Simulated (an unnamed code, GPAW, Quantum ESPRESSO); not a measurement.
# GaP: valence-band photoemission, part 6 of 9

Wanted: projected DOS of GaP, weighted into photoemission and X-ray emission spectra, at several levels of theory.

unnamed code, Quantum ESPRESSO 7.5 and GPAW 26.7.0; DFT, PBEsol, plane-wave PAW, default files, scalar-relativistic (the session's first sound run).

So far, gap on the path (eV): step 2 (the base run, PBEsol) 1.47; step 3 (with spin–orbit coupling, PBEsol spin-orbit) 1.44; step 4 (with LDA) 1.44.

## (8) Quantum ESPRESSO: bands

Level of this step: DFT, PBEsol, plane waves, ultrasoft GBRV pseudopotentials, scalar-relativistic (Quantum ESPRESSO).

The bands are solved at chosen points on the fixed potential.

File bands.in:

```
&control
  calculation = 'bands'
  prefix = 'pes'
  outdir = './tmp'
  pseudo_dir = './pp'
  verbosity = 'high'
/
&system
  ibrav = 0
  nat = 2
  ntyp = 2
  ecutwfc = 40.0
  ecutrho = 200.0
  occupations = 'smearing'
  nbnd = 20
  smearing = 'fd'
  degauss = 0.00147
/
&electrons
  conv_thr = 2e-09
  mixing_beta = 0.5
  electron_maxstep = 120
  diago_full_acc = .true.
/
ATOMIC_SPECIES
Ga 69.7230 ga_pbesol_v1.4.uspp.F.UPF
P 30.9738 p_pbesol_v1.5.uspp.F.UPF
CELL_PARAMETERS angstrom
 0.000000000 2.725250000 2.725250000
 2.725250000 0.000000000 2.725250000
 2.725250000 2.725250000 0.000000000
ATOMIC_POSITIONS crystal
Ga 0.000000000 0.000000000 0.000000000
P 0.750000000 0.750000000 0.750000000
K_POINTS crystal
92
 0.00000000 0.00000000 0.00000000 1
 -0.03333333 -0.03333333 0.00000000 1
 -0.06666667 -0.06666667 0.00000000 1
 -0.10000000 -0.10000000 0.00000000 1
 -0.13333333 -0.13333333 0.00000000 1
 -0.16666667 -0.16666667 0.00000000 1
 ! [... 84 more points ...]
 -0.50000000 -0.48333333 0.01666667 1
 -0.50000000 -0.50000000 0.00000000 1
```

Run with:

```sh
$ OMP_NUM_THREADS=1 mpirun -n 2 pw.x -nk 2 -in bands.in > bands.out
```

Log:

```text
[banner, memory and clock lines left out]
Program PWSCF v.7.5 starts

          URL

     Atomic positions and unit cell read from directory:
     ./tmp/pes.save/

     Message from routine setup:
     using ibrav=0 with symmetry is DISCOURAGED, use correct ibrav instead

     G-vector sticks info

     bravais-lattice index     =            0
     lattice parameter (alat)  =       7.2832  a.u.
     unit-cell volume          =     273.1780 (a.u.)^3
     number of atoms/cell      =            2
     number of atomic types    =            2
     number of electrons       =        24.00
     number of Kohn-Sham states=           20
     kinetic-energy cutoff     =      40.0000  Ry
     charge density cutoff     =     200.0000  Ry
     Exchange-correlation= SLA  PW   PSX  PSC
                           (   1   4  10   8   0   0   0)

     celldm(1)=   7.283166  celldm(2)=   0.000000  celldm(3)=   0.000000
     celldm(4)=   0.000000  celldm(5)=   0.000000  celldm(6)=   0.000000

     crystal axes: (cart. coord. in units of alat)
               a(1) = (   0.000000   0.707107   0.707107 )
               a(2) = (   0.707107   0.000000   0.707107 )
               a(3) = (   0.707107   0.707107   0.000000 )

     reciprocal axes: (cart. coord. in units 2 pi/alat)
               b(1) = ( -0.707107  0.707107  0.707107 )
               b(2) = (  0.707107 -0.707107  0.707107 )
               b(3) = (  0.707107  0.707107 -0.707107 )

     PseudoPot. # 1 for Ga read from file:
     ./pp/ga_pbesol_v1.4.uspp.F.UPF
     Pseudo is Ultrasoft + core correction, Zval = 19.0
     Generated by new atomic code, or converted to UPF format
     Using radial grid of  871 points,  6 beta functions with:
                l(1) =   0
                l(2) =   0
                l(3) =   1
                l(4) =   1
                l(5) =   2
                l(6) =   2
     Q(r) pseudized with  8 coefficients,  rinner =    1.250   1.250   1.250
                                                       1.250   1.250

     PseudoPot. # 2 for P  read from file:
     ./pp/p_pbesol_v1.5.uspp.F.UPF
     Pseudo is Ultrasoft + core correction, Zval =  5.0
     Generated by new atomic code, or converted to UPF format
     Using radial grid of  903 points,  6 beta functions with:
                l(1) =   0
                l(2) =   0
                l(3) =   1
                l(4) =   1
                l(5) =   2
                l(6) =   2
     Q(r) pseudized with  8 coefficients,  rinner =    1.300   1.300   1.300
                                                       1.300   1.300

     atomic species   valence    mass     pseudopotential
     Ga               19.00    69.72300     Ga( 1.00)
     P                 5.00    30.97380     P ( 1.00)

     24 Sym. Ops. (no inversion) found

                                    s                        frac. trans.

      isym =  1     identity

 cryst.   s( 1) = (     1          0          0      )
                  (     0          1          0      )
                  (     0          0          1      )

 cart.    s( 1) = (  1.0000000 -0.0000000  0.0000000 )
                  ( -0.0000000  1.0000000  0.0000000 )
                  ( -0.0000000  0.0000000  1.0000000 )

      isym =  2     180 deg rotation - cart. axis [0,0,1]

 cryst.   s( 2) = (     0          1         -1      )
                  (     1          0         -1      )
                  (     0          0         -1      )

 cart.    s( 2) = ( -1.0000000  0.0000000  0.0000000 )
                  (  0.0000000 -1.0000000  0.0000000 )
                  (  0.0000000 -0.0000000  1.0000000 )

      isym =  3     180 deg rotation - cart. axis [0,1,0]

 cryst.   s( 3) = (     0         -1          1      )
                  (     0         -1          0      )
                  (     1         -1          0      )

 cart.    s( 3) = ( -1.0000000 -0.0000000 -0.0000000 )
                  (  0.0000000  1.0000000 -0.0000000 )
                  (  0.0000000  0.0000000 -1.0000000 )

      isym =  4     180 deg rotation - cart. axis [1,0,0]

 cryst.   s( 4) = (    -1          0          0      )
                  (    -1          0          1      )
                  (    -1          1          0      )

 cart.    s( 4) = (  1.0000000  0.0000000 -0.0000000 )
                  ( -0.0000000 -1.0000000 -0.0000000 )
                  ( -0.0000000 -0.0000000 -1.0000000 )

      isym =  5     120 deg rotation - cart. axis [-1,-1,-1]

 cryst.   s( 5) = (     0          0          1      )
[...]
cart.    s( 5) = (  0.0000000  1.0000000 -0.0000000 )
[...]
isym =  6     120 deg rotation - cart. axis [-1,1,1]

 cryst.   s( 6) = (     1         -1          0      )
[...]
cart.    s( 6) = ( -0.0000000 -1.0000000 -0.0000000 )
[...]
isym =  7     120 deg rotation - cart. axis [1,1,-1]

 cryst.   s( 7) = (    -1          1          0      )
[...]
cart.    s( 7) = ( -0.0000000  1.0000000  0.0000000 )
[...]
isym =  8     120 deg rotation - cart. axis [1,-1,1]

 cryst.   s( 8) = (     0          0         -1      )
[...]
cart.    s( 8) = (  0.0000000 -1.0000000  0.0000000 )
[...]
isym =  9     120 deg rotation - cart. axis [1,1,1]

 cryst.   s( 9) = (     0          1          0      )
[...]
cart.    s( 9) = ( -0.0000000  0.0000000  1.0000000 )
[...]
isym = 10     120 deg rotation - cart. axis [-1,1,-1]

 cryst.   s(10) = (    -1          0          1      )
[...]
cart.    s(10) = (  0.0000000 -0.0000000  1.0000000 )
[...]
isym = 11     120 deg rotation - cart. axis [1,-1,-1]

 cryst.   s(11) = (     1          0         -1      )
[...]
cart.    s(11) = (  0.0000000  0.0000000 -1.0000000 )
[...]
isym = 12     120 deg rotation - cart. axis [-1,-1,1]

 cryst.   s(12) = (     0         -1          0      )
[...]
cart.    s(12) = ( -0.0000000 -0.0000000 -1.0000000 )
[...]
isym = 13     inv. 180 deg rotation - cart. axis [1,1,0]

 cryst.   s(13) = (     1          0         -1      )
[...]
cart.    s(13) = (  0.0000000 -1.0000000  0.0000000 )
[...]
isym = 14     inv. 180 deg rotation - cart. axis [1,-1,0]

 cryst.   s(14) = (     0          1          0      )
[...]
cart.    s(14) = ( -0.0000000  1.0000000  0.0000000 )
[...]
isym = 15     inv.  90 deg rotation - cart. axis [0,0,-1]

[...]
Computing kpt #:    14  of    46 on this pool

     Computing kpt #:    15  of    46 on this pool

     Computing kpt #:    16  of    46 on this pool

[...]
Computing kpt #:    39  of    46 on this pool

     Computing kpt #:    40  of    46 on this pool

     Computing kpt #:    41  of    46 on this pool

     Computing kpt #:    42  of    46 on this pool

     Computing kpt #:    43  of    46 on this pool

     Computing kpt #:    44  of    46 on this pool

     Computing kpt #:    45  of    46 on this pool

     Computing kpt #:    46  of    46 on this pool

     ethr =  8.33E-12,  avg # of iterations = 59.6

     End of band structure calculation

          k = 0.0000 0.0000 0.0000 (  1211 PWs)   bands (ev):

   -86.2139 -86.2139 -86.2139  -6.8597  -6.8597  -6.8597  -6.7579  -6.7579
    -4.8893   7.6351   7.6351   7.6351   9.3753  11.4589  11.4589  11.4589
    16.2081  17.3298  17.3298  19.9205

          k = 0.0000-0.0000-0.0471 (  1195 PWs)   bands (ev):

   -86.2137 -86.2137 -86.2136  -6.8616  -6.8590  -6.8590  -6.7582  -6.7576
    -4.8696   7.4416   7.5761   7.5761   9.5622  11.3997  11.5390  11.5390
    16.3127  17.1214  17.3472  19.9604

          k = 0.0000-0.0000-0.0943 (  1199 PWs)   bands (ev):

   -86.2138 -86.2138 -86.2136  -6.8670  -6.8569  -6.8569  -6.7591  -6.7570
    -4.8110   7.0053   7.4136   7.4136   9.9703  11.2422  11.7644  11.7644
    16.5610  16.6791  17.3992  20.0801

          k =-0.0000 0.0000-0.1414 (  1195 PWs)   bands (ev):

   -86.2138 -86.2138 -86.2134  -6.8753  -6.8536  -6.8536  -6.7606  -6.7558
    -4.7142   6.4804   7.1798   7.1798  10.3995  11.0528  12.1027  12.1027
    16.0378  17.0783  17.4854  20.2793

          k =-0.0000 0.0000-0.1886 (  1179 PWs)   bands (ev):

   -86.2136 -86.2136 -86.2132  -6.8858  -6.8491  -6.8491  -6.7627  -6.7542
    -4.5803   5.9241   6.9070   6.9070  10.5405  11.0864  12.5214  12.5214
    15.5028  17.6054  17.6512  20.5575

          k = 0.0000-0.0000-0.2357 (  1171 PWs)   bands (ev):

   -86.2134 -86.2134 -86.2131  -6.8977  -6.8436  -6.8436  -6.7655  -6.7523
    -4.4106   5.3567   6.6195   6.6195  10.3310  11.3509  12.9957  12.9957
    15.1182  17.7582  18.3100  20.9135

          k =-0.0000 0.0000-0.2828 (  1170 PWs)   bands (ev):

   -86.2134 -86.2134 -86.2130  -6.9102  -6.8374  -6.8374  -6.7689  -6.7502
    -4.2070   4.7866   6.3340   6.3340  10.0737  11.4738  13.5088  13.5088
    14.9867  17.9424  19.0276  21.3441

          k =-0.0000 0.0000-0.3300 (  1174 PWs)   bands (ev):

   -86.2135 -86.2135 -86.2131  -6.9227  -6.8306  -6.8306  -6.7726  -6.7480
    -3.9715   4.2187   6.0616   6.0616   9.8280  11.3746  14.0496  14.0496
    15.1472  18.1559  19.7789  21.8420

          k = 0.0000-0.0000-0.3771 (  1174 PWs)   bands (ev):

[...]
15.5331  18.3958  20.5358  22.3866

          k = 0.0000-0.0000-0.4243 (  1166 PWs)   bands (ev):

[...]
16.0473  18.6573  21.2622  22.8954

          k = 0.0000-0.0000-0.4714 (  1174 PWs)   bands (ev):

[...]
16.6193  18.9333  21.9097  23.0031

          k =-0.0000 0.0000-0.5185 (  1174 PWs)   bands (ev):

[...]
17.2020  19.2128  22.4099  22.4987

          k =-0.0000 0.0000-0.5657 (  1162 PWs)   bands (ev):

[...]
17.7556  19.4790  21.8340  21.8340

          k =-0.0000 0.0000-0.6128 (  1170 PWs)   bands (ev):

[...]
18.2335  19.7072  21.1935  21.1935

          k = 0.0000-0.0000-0.6600 (  1162 PWs)   bands (ev):

[...]
18.5719  19.8654  20.6787  20.6787

          k = 0.0000 0.0000-0.7071 (  1162 PWs)   bands (ev):

[...]
18.6970  19.9226  20.4610  20.4610

          k = 0.0118 0.0118-0.7071 (  1162 PWs)   bands (ev):

[...]
k = 0.0236 0.0236-0.7071 (  1162 PWs)   bands (ev):

[...]
k = 0.0354 0.0354-0.7071 (  1162 PWs)   bands (ev):

[...]
k = 0.0471 0.0471-0.7071 (  1160 PWs)   bands (ev):

[...]
k = 0.0589 0.0589-0.7071 (  1164 PWs)   bands (ev):

[...]
k = 0.0707 0.0707-0.7071 (  1168 PWs)   bands (ev):

[...]
k = 0.0825 0.0825-0.7071 (  1164 PWs)   bands (ev):

[...]
k = 0.0943 0.0943-0.7071 (  1160 PWs)   bands (ev):

[...]
k = 0.1061 0.1061-0.7071 (  1160 PWs)   bands (ev):

[...]
k = 0.1179 0.1179-0.7071 (  1156 PWs)   bands (ev):

[...]
k = 0.1296 0.1296-0.7071 (  1154 PWs)   bands (ev):

[...]
k = 0.1414 0.1414-0.7071 (  1152 PWs)   bands (ev):

[...]
k = 0.1532 0.1532-0.7071 (  1152 PWs)   bands (ev):

[...]
k = 0.1650 0.1650-0.7071 (  1148 PWs)   bands (ev):

[...]
k = 0.1768 0.1768-0.7071 (  1154 PWs)   bands (ev):

[...]
k = 0.5303-0.0000-0.5303 (  1154 PWs)   bands (ev):

[...]
k = 0.4950-0.0000-0.4950 (  1150 PWs)   bands (ev):

[...]
k = 0.3889-0.0000-0.3889 (  1167 PWs)   bands (ev):

[...]
k = 0.3182-0.0000-0.3182 (  1167 PWs)   bands (ev):

[...]
k = 0.2828-0.0000-0.2828 (  1165 PWs)   bands (ev):

[...]
k = 0.2475-0.0000-0.2475 (  1167 PWs)   bands (ev):

[...]
k = 0.1414-0.0000-0.1414 (  1175 PWs)   bands (ev):

[...]
k = 0.0707-0.0000-0.0707 (  1189 PWs)   bands (ev):

[...]
k = 0.0354-0.0000-0.0354 (  1199 PWs)   bands (ev):

[...]
k = 0.0000 0.0000 0.0000 (  1211 PWs)   bands (ev):

[...]
k = 0.3300-0.0000-0.7071 (  1164 PWs)   bands (ev):

[...]
k = 0.2828-0.0000-0.7071 (  1160 PWs)   bands (ev):

[...]
k = 0.2593-0.0000-0.7071 (  1168 PWs)   bands (ev):

[...]
k = 0.2357-0.0000-0.7071 (  1166 PWs)   bands (ev):

[...]
k = 0.2121-0.0000-0.7071 (  1172 PWs)   bands (ev):

[...]
k = 0.1886-0.0000-0.7071 (  1168 PWs)   bands (ev):

[...]
k = 0.1650 0.0000-0.7071 (  1164 PWs)   bands (ev):

[...]
19.0238  19.4538  20.9690  21.0920

          k = 0.1414 0.0000-0.7071 (  1164 PWs)   bands (ev):

[...]
18.9952  19.4780  20.9103  21.0001

          k = 0.1179 0.0000-0.7071 (  1160 PWs)   bands (ev):

[...]
18.9615  19.5150  20.8475  20.8939

          k = 0.0943 0.0000-0.7071 (  1162 PWs)   bands (ev):

[...]
18.9205  19.5708  20.7776  20.7781

          k = 0.0707 0.0000-0.7071 (  1162 PWs)   bands (ev):

   -86.2133 -86.2132 -86.2129  -6.9784  -6.7963  -6.7953  -6.7905  -6.7367
    -1.8750   0.8472   4.8221   4.8354   9.3577   9.5571  17.6085  17.7568
    18.8689  19.6514  20.6619  20.6968

          k = 0.0471 0.0000-0.7071 (  1162 PWs)   bands (ev):

   -86.2133 -86.2133 -86.2129  -6.9793  -6.7958  -6.7940  -6.7917  -6.7362
    -1.8799   0.8374   4.8780   4.8841   9.2459   9.4443  17.8781  17.9806
    18.8045  19.7570  20.5593  20.6032

          k = 0.0236 0.0000-0.7071 (  1162 PWs)   bands (ev):

   -86.2133 -86.2133 -86.2129  -6.9798  -6.7953  -6.7932  -6.7926  -6.7359
    -1.8829   0.8315   4.9135   4.9150   9.1771   9.3748  18.0822  18.1195
    18.7343  19.8678  20.4872  20.5084

          k = 0.0000 0.0000-0.7071 (  1162 PWs)   bands (ev):

   -86.2133 -86.2133 -86.2129  -6.9800  -6.7950  -6.7930  -6.7930  -6.7358
    -1.8839   0.8295   4.9256   4.9256   9.1538   9.3513  18.1662  18.1662
    18.6970  19.9226  20.4610  20.4610

     XML data file, pseudopotentials, collected wavefunctions

```

Numbers from this step:

```
gap on the path              : 1.468 eV
least direct gap on the path : 1.740 eV
```

The electronic bands at the labelled points (eV, zero at the valence-band maximum; v1 is the highest filled band, c1 the lowest empty one):

```
    point      v4     v3     v2     v1    c1    c2     c3     c4
        Γ  -12.52   0.00   0.00   0.00  1.74  3.82   3.82   3.82
        X   -9.52  -6.81  -2.71  -2.71  1.52  1.72  10.53  10.53
        U   -9.55  -6.59  -3.99  -2.28  2.07  4.72   8.16   8.18
jump to K   -9.55  -6.59  -3.99  -2.28  2.07  4.72   8.16   8.18
        Γ  -12.52   0.00   0.00   0.00  1.74  3.82   3.82   3.82
        L  -10.43  -6.69  -1.13  -1.13  1.58  4.64   4.64   8.09
        W   -9.42  -6.60  -3.62  -3.47  4.60  4.82   6.02   6.03
        X   -9.52  -6.81  -2.71  -2.71  1.52  1.72  10.53  10.53
```

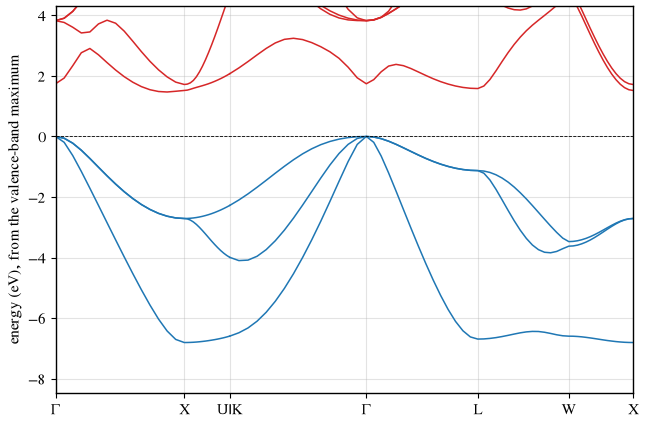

Electronic bands along the path; lines of filled and empty bands in two colours.

On this path the gap is indirect, 1.47 eV, with the valence top at Γ and the conduction bottom between Γ and X. The least direct gap is 1.74 eV.

(Part 6 of 9 ends here.)

[Logs are printed without paths, hosts, clocks, repeated set-up lines and the standing remarks that a program may print on its own settings, such as how far it seeks lower states.]

[Hosts, paths, dates, database ids (printed as entryN), source tags and the programs' standing remarks are cut or masked in the printed files.]

[Maps of the electrostatic potential energy from the unnamed code leave out the sawtooth potential of an applied field or a dipole correction, so their vacuum need not be flat; work functions include it.]

[Peak lists hold at most the 14 tallest peaks of each spectrum; further lines can be left out.]
